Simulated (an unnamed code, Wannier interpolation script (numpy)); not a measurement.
## ZrIr: Hall response under strain

How sensitive is the Hall response of ZrIr to the lattice?

Method: PBE, plane waves, spinors with spin–orbit coupling; Wannier interpolation on the unnamed code's states.

## 1. Starting point

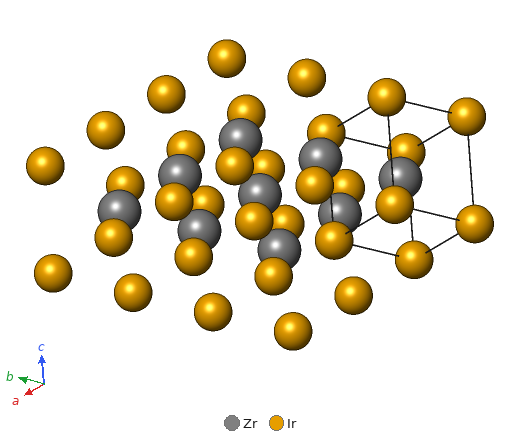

The cell as given, from a free direction (zirconium grey, iridium orange). 3×3×1 cells are drawn. Some periodic images of atoms are drawn too.

As a file:

```cif
data_structure
_symmetry_space_group_name_H-M 'P4/mmm'
_symmetry_Int_Tables_number 123
_cell_length_a 3.1361
_cell_length_b 3.1361
_cell_length_c 3.6631
_cell_angle_alpha 90.000
_cell_angle_beta 90.000
_cell_angle_gamma 90.000
_cell_volume 36.03
loop_
_atom_site_label
_atom_site_type_symbol
_atom_site_symmetry_multiplicity
_atom_site_Wyckoff_symbol
_atom_site_fract_x
_atom_site_fract_y
_atom_site_fract_z
_atom_site_occupancy
Zr1 Zr 1 d 0.50000 0.50000 0.50000 1
Ir1 Ir 1 a 0.00000 0.00000 0.00000 1
```

The cell is taken from the Materials Project. The cell comes from a database of computed structures and need not be a phase that has been made.

## 2. Self-consistent run, the unnamed code

Without spin–orbit coupling the spin Hall conductivity of a non-magnetic crystal vanishes, so the run uses two-component states. It also sets the energy scale for the windows of the Wannier step. A path through the zone is solved too, as a test for the model.

Contents of input.yaml:

```yaml
crystal:
  lattice:
    - [3.136106, 0.0, 0.0]
    - [0.0, 3.136106, 0.0]
    - [0.0, 0.0, 3.663068]
  atoms:
    - { symbol: Zr, position: [0.5, 0.5, 0.5] }
    - { symbol: Ir, position: [0.0, 0.0, 0.0] }
kpoints:
  mp_grid: { grid: [7, 7, 6] }
  band_path:
    path:
      - [0.0, 0.0, 0.0]
      - [0.0, 0.5, 0.0]
      - [0.5, 0.5, 0.0]
      - [0.0, 0.0, 0.0]
      - [0.0, 0.0, 0.5]
      - [0.0, 0.5, 0.5]
    npoints: 15
scf:
  occupations: { method: fermi_dirac, width: 0.05 }
  n_extra_bands: 25
  max_iter: 120
hamiltonian:
  xc: pbe
magnetization:
  noncollinear: true
  spin_orbit: true
output:
  write_bands: true
  eigenvalues: true
checkpoint:
  write: ck
```

Started as:

```sh
$ dft run input.yaml --threads 4 --pin off --max-ram 9216MiB --backend cpu --events-out ev --progress --plain --runs-dir out
```

Numbers of over 12 decimals in the logs are rounded to 6 here.

Output:

```text
scf.n_extra_bands = 25 over 29 filled bands (N_el = 29.0): the run solves 54 bands
Engine: dft, x86_64-unknown-linux-gnu
Pseudopotentials: kind: paw_fr
Pseudopotential: Zr, paw_fr, valence charge 12, recommended cutoff 420 eV (normal), Zr.paw#standard-fr
Pseudopotential: Ir, paw_fr, valence charge 17, recommended cutoff 420 eV (normal), Ir.paw#standard-fr
Functional definition: PBE
[...]
k-point 0: bands = [... 25 lower, 16.8389, 17.7831, 17.7831, 19.6898, 19.6898, 21.2739, 21.2739, 23.6999, ... 21 higher]
  k-point 1: bands = [... 25 lower, 16.9298, 17.8628, 17.8628, 19.2331, 19.2331, 20.8290, 20.8290, 22.5453, ... 21 higher]
  k-point 2: bands = [... 25 lower, 17.1631, 18.0133, 18.0133, 18.3168, 18.3168, 19.1962, 19.1962, 21.2157, ... 21 higher]
  k-point 39: bands = [... 25 lower, 16.9488, 17.0755, 17.0755, 18.1723, 18.1723, 19.4268, 19.4268, 23.0505, ... 21 higher]
[key lines of the parts left out:]
SCF converged after 7 iterations
Magnetization: |M| = 0.0000 μB,  M = (+0.0000, +0.0000, +0.0000) μB
Free energy (F): -16153.438144 eV
Fermi energy:    19.223829 eV
```

Wall time 5.9 s (4 threads of AMD EPYC 9R14 (Zen 4), shared host); peak memory 0.61 GiB; 19 s of CPU time.

This step gave:

```yaml
fermi_energy: 19.22 eV
```

The run, held to time reversal, converged; its Fermi energy lies at 19.22 eV on this program's zero.

## 3. Wannier functions

The dense sums are done on a tight-binding model made from this coarse mesh. The frozen window covers the Fermi energy, where the model has to be best; the outer window reaches high to give the trial orbitals states to project on.

Trial orbitals: Zr 5s, Zr 5p, Zr 4d, Ir 6s, Ir 6p and Ir 5d (36 spinor functions). The windows are counted from the Fermi energy of the run before: outer to 36.2 eV above it, frozen to 3.0 eV.

input.yaml, the sections that differ from step 2:

```yaml
kpoints:
  mp_grid: { grid: [7, 7, 6] }
checkpoint:
  read: ck
output:
  wannier:
    kmesh: [5, 5, 4]
    projections:
      - { species: Zr, l: s, shell: 5 }
      - { species: Zr, l: p, shell: 5 }
      - { species: Zr, l: d, shell: 4 }
      - { species: Ir, l: s, shell: 6 }
      - { species: Ir, l: p, shell: 6 }
      - { species: Ir, l: d, shell: 5 }
    seedname: w
    disentanglement:
      window: [11.02, 55.43]
      frozen_window: [11.02, 22.22]
      conv_tol: 1.0e-07
      mix: 1.0
    minimise: true
    conv_tol: 1.0e-05
    max_iter: 1500
    write_tb: true
# crystal, scf, hamiltonian, magnetization: as in step 2
```

Output:

```text
Zr: the file doesn't list 5p, so it is added from the neutral free atom; the dataset's partial waves leave at most 3.6e-4 of an orbital's norm unspanned inside its sphere
Ir: the file doesn't list 6p, so it is added from the neutral free atom; the dataset's partial waves leave at most 2.8e-2 of an orbital's norm unspanned inside its sphere
[...]
Crystal: 2 atoms, lattice volume = 36.027 Å³
[...]
WARN: <dir> 500 periodic images of 500 elements of H(R) lie 4.88e-4 to 1.95e-3 Å beyond their element's nearest image, near the 9.77e-4 Å window within which an element is shared among its images; whether they share it moves the interpolated H(k) by 2.7e-2 eV (Frobenius norm, root mean square over the Brillouin zone); at the model's own mesh points H(k) does not change
[key lines of the parts left out:]
SCF converged after 2 iterations
Magnetization: |M| = 0.0000 μB,  M = (+0.0000, +0.0000, +0.0000) μB
Free energy (F): -16153.438144 eV
Fermi energy:    19.223772 eV
```

It took 26 s on 4 threads; peak memory 0.98 GiB; 86 s of CPU time.

This step gave:

```
gauge-invariant spread                         : 35.42 Å²
total spread                                   : 42.49 Å²
line searches of the spread                    : 35
subspace iterations                            : 436
mean miss of frozen states between mesh points : 0.004133 eV
```

## 4. Interpolation on dense meshes

The spin Berry curvature peaks sharply where spin–orbit coupling splits states near the Fermi energy, so the sum is repeated on finer meshes, and a temperature smooths the occupation step.

A script picks the subspace from the projections, lowers the spread by a short descent, and takes spin and orbital operators from the orthonormalised projections. Pairs of states closer than 0.02 eV are damped in the spin and orbital sums (the key broadening serves the optics alone). Meshes are rounded to multiples of the Wannier mesh, and the results are averaged over the point group, which imposes its zeros and equalities. The tops of the windows are set anew from the energies on the Wannier mesh. The key l_leaves_out drops the listed p shells from the orbital operator. 

Contents of berry.in:

```
seed = w
model = projections
fermi_energy = 19.22383
temperature = 100
threads = 4
electrons = 13
meshes = 20 20 16  45 45 36  70 70 56
reduce_mesh = true
outer_window = 11.02 54.99
frozen_window = 11.02 22.22
subspace_iterations = 15
spread_steps = 150
start = atomic
l_leaves_out = 2 5  # p shells of the metals
broadening = 0.1
bands_file = bands.tsv
path = 0 0 0  0 0.5 0  0.5 0.5 0  0 0 0  0 0 0.5  0 0.5 0.5
check_window = 1.5
```

Started as:

```sh
$ python berry.py berry.in
```

Output:

```text
Wannier interpolation of Berry-phase quantities

 bands 88, functions 36, k-points 100 (5 5 4), neighbours 6
 states in the outer window: 62 to 70; frozen: 16 to 22
 subspace: Omega_I = 35.6224 A^2 after 15 iterations; least singular value of the projections 5.73e-02; spread descent 150 steps; share on the trial orbitals 0.9870
 total spread 43.3423 A^2
   n      centre (A)                     spread (A^2)
   1    0.7211    1.5713    1.8315     1.4424
   2    2.4150    1.5642    1.8315     1.4423
   3    1.5681    1.5680    0.8803     1.3444
   4    1.5681    1.5680    2.7827     1.3443
   5    2.4147    1.5644    1.8315     1.4419
   6    0.7215    1.5723    1.8315     1.4420
[...]
sums are averaged over 32 operations of the point group (16 with time reversal)
 Fermi level of the model for 13 electrons at 100 K: 19.2433 eV (+19 meV from the typed one)

 bands on the path within 1.5 eV of the Fermi level: miss against the run's own, r.m.s. 9.2 meV, largest 48 meV (766 levels)
 model ready after 19 s

 anomalous Hall conductivity at the Fermi level (S/cm)
   mesh            T = 0: yz          zx          xy    |  T: yz          zx          xy       seconds   points summed
   20   20   16          0.0         0.0         0.0  |         0.0         0.0         0.0       3.6      6400
   45   45   36          0.0         0.0         0.0  |         0.0         0.0         0.0       4.1      7500
   70   70   56          0.0         0.0         0.0  |         0.0         0.0         0.0      14.1     28800
 mesh 20 20 16: spin Hall z:xy x:yz y:zx     271.3     283.8     273.8; orbital    3223.6    2989.9    3085.2; Nernst   0.000   0.000   0.000
 mesh 45 45 36: spin Hall z:xy x:yz y:zx     301.7     234.0     259.8; orbital    3153.1    2880.8    3048.9; Nernst   0.000   0.000   0.000
 mesh 70 70 56: spin Hall z:xy x:yz y:zx     307.0     250.7     270.1; orbital    3212.3    2919.7    3061.6; Nernst   0.000   0.000   0.000
 largest part removed by the averaging on the shifted mesh 20 20 16 (noise of model and mesh): ahc 6, shc 116, ohc 256

 at the Fermi level, T = 100 K: states below 12.996, density of states 2.165 /eV a cell
[...]
plasma energies xx yy zz (eV):    5.688    5.688    6.529
[...]
spin Hall conductivity ((hbar/e) S/cm); rows current, columns field
   x         0.0        0.0        0.0
             0.0        0.0      250.7
             0.0     -270.1        0.0
   y         0.0        0.0     -250.7
             0.0        0.0        0.0
           270.1        0.0        0.0
   z         0.0      307.0        0.0
          -307.0        0.0        0.0
             0.0        0.0        0.0
 orbital (atom-centred) Hall conductivity ((hbar/e) S/cm); rows current, columns field
   x         0.0        0.0        0.0
             0.0        0.0     2919.7
             0.0    -3061.6        0.0
   y         0.0        0.0    -2919.7
             0.0        0.0        0.0
          3061.6        0.0        0.0
   z         0.0     3212.3        0.0
         -3212.3        0.0        0.0
             0.0        0.0        0.0
[...]
done after 40 s
```

Elapsed: 41 s, on 4 threads; peak memory 0.46 GiB; 1.9 min of CPU time.

The model follows the run's bands within 1.5 eV of the Fermi energy to 9.2 meV r.m.s. and 48 meV at worst, inside the 50 and 400 meV that were set as limits.

On the meshes from coarse to fine the spin Hall component z:xy at 100 K reads 271, 302 and 307 (hbar/e) S/cm. The last step changes it by about 2 %.

T = 100 K, mesh [70, 70, 56]. Table of spin Hall conductivity by shift of the Fermi energy, zero at the neutral filling; values in (hbar/e) S/cm:

```csv
shift of the Fermi energy (eV),z:xy,x:yz,y:zx
-1.4,293,1080,1224
-1.2,172,757,877
-1.0,329,509,560
-0.8,252,401,430
-0.6,211,350,372
-0.4,206,327,341
-0.2,239,313,305
0.0,307,251,270
0.2,289,-9.9,84
0.4,718,-25.2,141
0.6,719,53.9,205
0.8,539,159,230
1.0,459,106,213
1.2,625,30.3,102
1.4,553,212,288
```

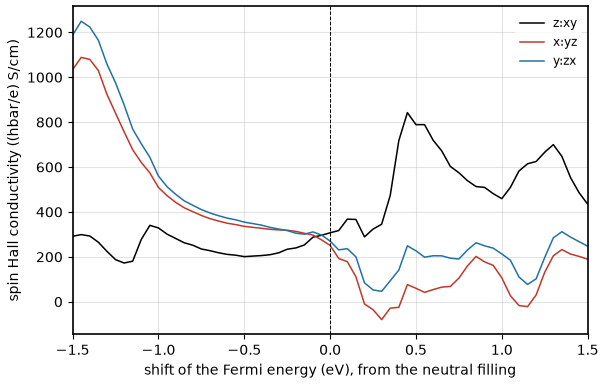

Spin Hall conductivity, plotted against shift of the Fermi energy.

## 5. Self-consistent run, the unnamed code

The cell is changed (axial strain -0.040, counted from the unstrained cell), and the chain is run anew.

The cell differs from the one that the last finished run ended in (a 3.136 → 3.201 Å, b 3.136 → 3.201 Å, c 3.663 → 3.517 Å).

input.yaml, the sections that differ from step 3:

```yaml
crystal:
  lattice:
    - [3.20077478, 0.0, 0.0]
    - [0.0, 3.20077478, 0.0]
    - [0.0, 0.0, 3.51654528]
  atoms:
    - { symbol: Zr, position: [0.5, 0.5, 0.5] }
    - { symbol: Ir, position: [0.0, 0.0, 0.0] }
kpoints:
  mp_grid: { grid: [7, 7, 6] }
  band_path:
    path:
      - [0.0, 0.0, 0.0]
      - [0.0, 0.5, 0.0]
      - [0.5, 0.5, 0.0]
      - [0.0, 0.0, 0.0]
      - [0.0, 0.0, 0.5]
      - [0.0, 0.5, 0.5]
    npoints: 15
output:
  write_bands: true
  eigenvalues: true
checkpoint:
  write: ck
# scf, hamiltonian, magnetization: as in step 3
```

Started as:

```sh
$ dft run input.yaml --threads 4 --pin off --max-ram 9216MiB --backend cpu --events-out ev --progress --plain --runs-dir out
```

Output:

```text
[...]
Crystal: 2 atoms, lattice volume = 36.027 Å³
Basis set: ecut = 420 eV, 699 PW (Γ)
Bands: 54, of which v1, the nominal top of the filled ones, is band 29 counted from 1 (28 counted from 0)
Symmetry: 16 space group operations + 16 with time reversal
[...]
k-points: 40 of 294
Projection manifold: j_resolved (fully-relativistic pseudo-atomic orbitals)
[...]
k-point 0: bands = [... 25 lower, 16.8208, 17.5404, 17.5404, 20.1391, 20.1391, 21.2058, 21.2058, 23.6690, ... 21 higher]
  k-point 1: bands = [... 25 lower, 16.8825, 17.6340, 17.6340, 19.6165, 19.6165, 20.9943, 20.9943, 22.3797, ... 21 higher]
  k-point 2: bands = [... 25 lower, 17.0569, 17.8520, 17.8520, 18.5279, 18.5279, 19.6372, 19.6372, 20.9502, ... 21 higher]
  k-point 39: bands = [... 25 lower, 16.9797, 17.0828, 17.0828, 18.4289, 18.4289, 19.2621, 19.2621, 23.1013, ... 21 higher]
[key lines of the parts left out:]
SCF converged after 7 iterations
Magnetization: |M| = 0.0000 μB,  M = (+0.0000, +0.0000, +0.0000) μB
Free energy (F): -16153.428274 eV
Fermi energy:    19.417940 eV
```

Elapsed: 4.3 s, on 4 threads; peak memory 0.61 GiB.

This step gave:

```
Fermi energy : 19.42 eV
```

The run, held to time reversal, converged; its Fermi energy lies at 19.42 eV on this program's zero.

## 6. Wannier functions

The Wannier step is made anew for this run.

Trial orbitals: Zr 5s, Zr 5p, Zr 4d, Ir 6s, Ir 6p and Ir 5d (36 spinor functions). The windows are counted from the Fermi energy of the run before: outer to 36.2 eV above it, frozen to 3.0 eV.

input.yaml, the sections that differ from step 5:

```yaml
kpoints:
  mp_grid: { grid: [7, 7, 6] }
checkpoint:
  read: ck
output:
  wannier:
    kmesh: [4, 4, 4]
    projections:
      - { species: Zr, l: s, shell: 5 }
      - { species: Zr, l: p, shell: 5 }
      - { species: Zr, l: d, shell: 4 }
      - { species: Ir, l: s, shell: 6 }
      - { species: Ir, l: p, shell: 6 }
      - { species: Ir, l: d, shell: 5 }
    seedname: w
    disentanglement: { window: [11.03, 55.62], frozen_window: [11.03, 22.42] }
# crystal, scf, hamiltonian, magnetization: as in step 5
```

Output:

```text
[...]
Crystal: 2 atoms, lattice volume = 36.027 Å³
Basis set: ecut = 420 eV, 699 PW (Γ)
Bands: 54, of which v1, the nominal top of the filled ones, is band 29 counted from 1 (28 counted from 0)
Symmetry: 16 space group operations + 16 with time reversal
[...]
k-points: 40 of 294
Projection manifold: j_resolved (fully-relativistic pseudo-atomic orbitals)
[...]
k-point 0: bands = [... 25 lower, 16.8208, 17.5405, 17.5405, 20.1391, 20.1391, 21.2059, 21.2059, 23.6690, ... 21 higher]
  k-point 1: bands = [... 25 lower, 16.8825, 17.6340, 17.6340, 19.6166, 19.6166, 20.9943, 20.9943, 22.3798, ... 21 higher]
  k-point 2: bands = [... 25 lower, 17.0569, 17.8520, 17.8520, 18.5280, 18.5280, 19.6372, 19.6372, 20.9502, ... 21 higher]
  k-point 39: bands = [... 25 lower, 16.9798, 17.0828, 17.0828, 18.4288, 18.4288, 19.2622, 19.2622, 23.1013, ... 21 higher]
[key lines of the parts left out:]
SCF converged after 3 iterations
Magnetization: |M| = 0.0000 μB,  M = (+0.0000, +0.0000, +0.0000) μB
Free energy (F): -16153.428274 eV
Fermi energy:    19.417962 eV
```

Run time: 14 s. Hardware: 4 threads; peak memory 0.8 GiB; 46 s of CPU time.

The run warns that some states missed the solver's threshold; the test on the path below shows whether that reached the model.

The run wrote the overlaps, projections and energies for the next step.

## 7. Sums over the zone

The script again builds its own model from the overlaps and sums it.

Contents of berry.in:

```
seed = w
model = projections
fermi_energy = 19.41794
temperature = 100
threads = 4
electrons = 13
meshes = 20 20 20  44 44 44  64 64 64
reduce_mesh = true
outer_window = 11.03 55.37
frozen_window = 11.03 22.42
subspace_iterations = 15
spread_steps = 150
start = atomic
l_leaves_out = 2 5  # p shells of the metals
broadening = 0.1
bands_file = bands.tsv
path = 0 0 0  0 0.5 0  0.5 0.5 0  0 0 0  0 0 0.5  0 0.5 0.5
check_window = 1.5
```

Started as:

```sh
$ python berry.py berry.in
```

Output:

```text
Wannier interpolation of Berry-phase quantities

 bands 90, functions 36, k-points 64 (4 4 4), neighbours 6
 states in the outer window: 62 to 72; frozen: 16 to 22
 subspace: Omega_I = 34.3798 A^2 after 15 iterations; least singular value of the projections 5.66e-02; spread descent 138 steps; share on the trial orbitals 0.9854
 total spread 41.3873 A^2
   n      centre (A)                     spread (A^2)
   1    1.6003    0.7321    1.7582     1.3360
   2    1.6005    2.4686    1.7583     1.3360
   3    1.6005    1.6007    2.7028     1.3171
   4    1.6003    1.6002    0.8137     1.3170
   5    2.4685    1.6004    1.7582     1.3360
   6    0.7323    1.6004    1.7583     1.3361
[...]
sums are averaged over 32 operations of the point group (16 with time reversal)
 Fermi level of the model for 13 electrons at 100 K: 19.3561 eV (-62 meV from the typed one)

 bands on the path within 1.5 eV of the Fermi level: miss against the run's own, r.m.s. 42.0 meV, largest 257 meV (800 levels)
 model ready after 12 s

 anomalous Hall conductivity at the Fermi level (S/cm)
   mesh            T = 0: yz          zx          xy    |  T: yz          zx          xy       seconds   points summed
   20   20   20          0.0         0.0         0.0  |         0.0         0.0         0.0       4.4      8000
   44   44   44          0.0         0.0         0.0  |         0.0         0.0         0.0       4.4      8064
   64   64   64          0.0         0.0         0.0  |         0.0         0.0         0.0      13.5     25920
 mesh 20 20 20: spin Hall z:xy x:yz y:zx     785.4     599.4     700.8; orbital    2299.0    2017.5    2567.3; Nernst   0.000   0.000   0.000
 mesh 44 44 44: spin Hall z:xy x:yz y:zx     967.0     608.6     711.0; orbital    2288.3    2033.9    2679.4; Nernst   0.000   0.000   0.000
 mesh 64 64 64: spin Hall z:xy x:yz y:zx     909.4     594.5     693.5; orbital    2301.1    2025.8    2659.6; Nernst   0.000   0.000   0.000
 largest part removed by the averaging on the shifted mesh 20 20 20 (noise of model and mesh): ahc 1, shc 123, ohc 137

 at the Fermi level, T = 100 K: states below 13.003, density of states 2.579 /eV a cell
[...]
plasma energies xx yy zz (eV):    5.614    5.614    6.525
[...]
spin Hall conductivity ((hbar/e) S/cm); rows current, columns field
   x         0.0        0.0        0.0
             0.0        0.0      594.5
             0.0     -693.5        0.0
   y         0.0        0.0     -594.5
             0.0        0.0        0.0
           693.5        0.0        0.0
   z         0.0      909.4        0.0
          -909.4        0.0        0.0
             0.0        0.0        0.0
 orbital (atom-centred) Hall conductivity ((hbar/e) S/cm); rows current, columns field
   x         0.0        0.0        0.0
             0.0        0.0     2025.8
             0.0    -2659.6        0.0
   y         0.0        0.0    -2025.8
             0.0        0.0        0.0
          2659.6        0.0        0.0
   z         0.0     2301.1        0.0
         -2301.1        0.0        0.0
             0.0        0.0        0.0
[...]
done after 35 s
```

It took 35 s on 4 threads; peak memory 0.44 GiB; 1.8 min of CPU time.

Counting electrons on the dense mesh moves the Fermi energy by -62 meV from the typed one; the mesh and smearing of the self-consistent run and the miss of the model all enter. All sums of the script use the moved value.

The model follows the run's bands within 1.5 eV of the Fermi energy to 42 meV r.m.s. and 257 meV at worst, inside the 50 and 400 meV that were set as limits.

On the meshes from coarse to fine the spin Hall component z:xy at 100 K reads 785, 967 and 909 (hbar/e) S/cm. The last step changes it by about 6 %.

(Continued in part 2 of 2.)

[Logs and program files are shortened in this print: banners, set-up blocks, solver, clock and traceback lines can be left out without a mark of their own.]

[Logs are printed without paths, hosts, clocks, repeated set-up lines and the standing remarks that a program may print on its own settings, such as how far it seeks lower states.]

[Hosts, paths, dates, database ids (printed as entryN), source tags and the programs' standing remarks are cut or masked in the printed files.]

[Where a cell is said to come from a database of computed structures, the database is the Materials Project.]

[Lattice constants of own cells that a recipe calls measured were typed without a cited source.]
